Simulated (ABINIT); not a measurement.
# Band structure of ScHO₂

ScHO₂ in the trigonal space group R3̄m; a = 3.233 Å and c = 13.593 Å. These bands were calculated in ABINIT with the PBEsol functional (a plane-wave cutoff of 980 eV). Dots are the computed points. Zero is the top of the valence band.

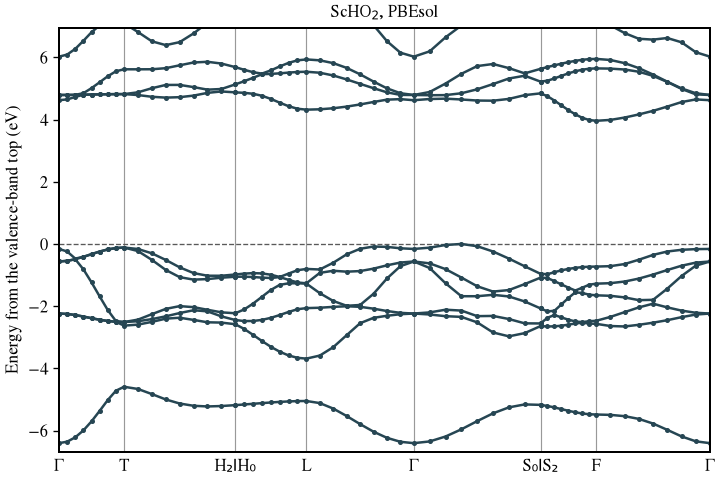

On the lines shown, the highest filled state is between Γ and S₀ (about 37 % of the way from Γ), the lowest empty one at F. That makes an indirect gap of 3.96 eV. Vertical transitions start at 4.63 eV, between F and Γ (about 50 % of the way from F). The top valence bands (5 of them) reach down to −3.7 eV. A gap of 0.9 eV parts them from the next set. Gaps from PBEsol tend to fall short of measured ones, often by a third or more. The run says nothing on whether this crystal structure is the stable one.

Measured cost of this study's runs, whether or not they are used above (ABINIT, PBEsol, ScHO2, 4 atoms, cutoff 36 Ha), all on 4 MPI ranks of Arm Neoverse N1, shared host:

| run | k-mesh | wall time |
| --- | --- | --- |
| SCF | 8×8×8 | 97 s |
| bands | – | 38 s |

Each time is that of one step. Some steps read the files of earlier runs, which need not all be listed here.
